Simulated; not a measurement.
**Run report: CH4NSe (charge −1), single-point calculation**

System: CH4NSe, charge −1.
Method: RKS PBE0-D4/def2-TZVPPD.

The geometry comes from this level: PBE0-D4/def2-TZVPD.

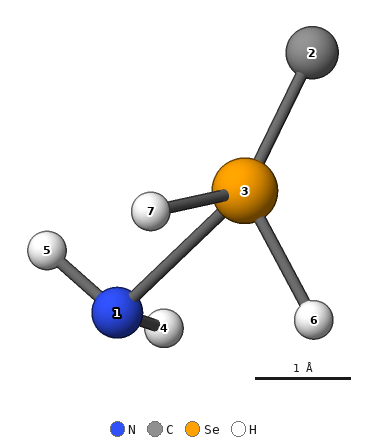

The structure (ball-and-stick view, seen at a tilt; atoms are numbered from 1 in the order of the input).

### Input file
```yaml
crystal:
  periodic: [false, false, false]
  atoms:
    - {symbol: N, position_ang: [-0.842655, 0.396971, -0.792017]}
    - {symbol: C, position_ang: [0.860019, -1.464135, 1.563003]}
    - {symbol: Se, position_ang: [0.705282, -0.132802, 0.520770]}
    - {symbol: H, position_ang: [-1.650141, 0.369944, -0.164313]}
    - {symbol: H, position_ang: [-0.942766, -0.464338, -1.335064]}
    - {symbol: H, position_ang: [0.622629, 1.396515, 0.909384]}
    - {symbol: H, position_ang: [1.608743, 0.233433, -0.722732]}
basis:
  gaussian: {orbitals: "def2-TZVPPD.json"}
total_charge: -1
hamiltonian: {xc: pbe0, dispersion: d4}
output: {orbitals: {seedname: orbitals}}
```

Hardware: 2 threads of Arm Neoverse V1, 23 GiB of memory available, shared host.

Command:
```bash
dft run in.yaml --threads 2 --pin off --events-out ev --progress --plain --max-ram 4352MiB
```

### Output
```
Functional definition: PBE0
  name "PBE0"
  cite "Adamo & Barone, J. Chem. Phys. 110, 6158 (1999) doi:10.1063/1.478522"
  cite "Perdew, Burke & Ernzerhof, Phys. Rev. Lett. 77, 3865 (1996) doi:10.1103/PhysRevLett.77.3865"
  parent pbe
  parameter a = 0.25
  parameter kappa = 0.804
  parameter beta = 0.06672455060314922
  exchange = (1 - a)*pbe_x(kappa = kappa, mu = beta*pi^2/3) + a*exact_x
  correlation = pbe_c(beta = beta)
1042 factors; their error is unknown
mean field evaluation 1: about -67914.1479 eV, gradient 6.8e1 eV
mean field evaluation 2: about -67838.8331 eV, gradient 1.4e2 eV
mean field evaluation 4: about -67924.5648 eV, gradient 1.4e1 eV
mean field evaluation 8: about -67925.0271 eV, gradient 1.1e-1 eV
mean field evaluation 16: about -67925.3161 eV, gradient 3.5e-4 eV
mean field -67925.31605135 eV, -2496.2093234541 hartree, gradient 4.7e-5 eV, S^2 0.000000; 0 other end points of the search recorded, 0 dependent functions left out
reference -67925.31609854 eV, -2496.2093251884 hartree; 26, 26 occupied and 173, 173 virtual orbitals, 1042 factors
Total energy: -67925.44368765 eV, -2496.2140140017 hartree
```

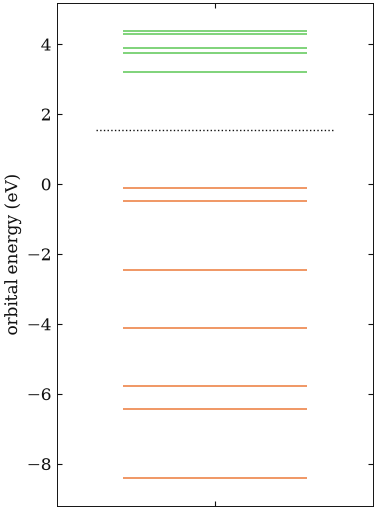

Orbital energies near the frontier; the dotted line parts filled from empty levels, and levels within 0.02 eV of each other stand side by side. Highest filled −0.10 eV, lowest empty 3.21 eV, 3.31 eV apart.

### Key numbers

| quantity | value |
| --- | --- |
| outcome | converged |
| total energy | −67925.4437 eV |
| mean-field energy | −67925.3161 eV |
| dispersion energy | −0.1276 eV |
| SCF solution under orbital rotations | stable |
| HOMO | −0.10 eV |
| LUMO | 3.21 eV |
| wall time | 3.8 s (CPU time 7.3 s) |
| peak memory | 0.43 GiB |
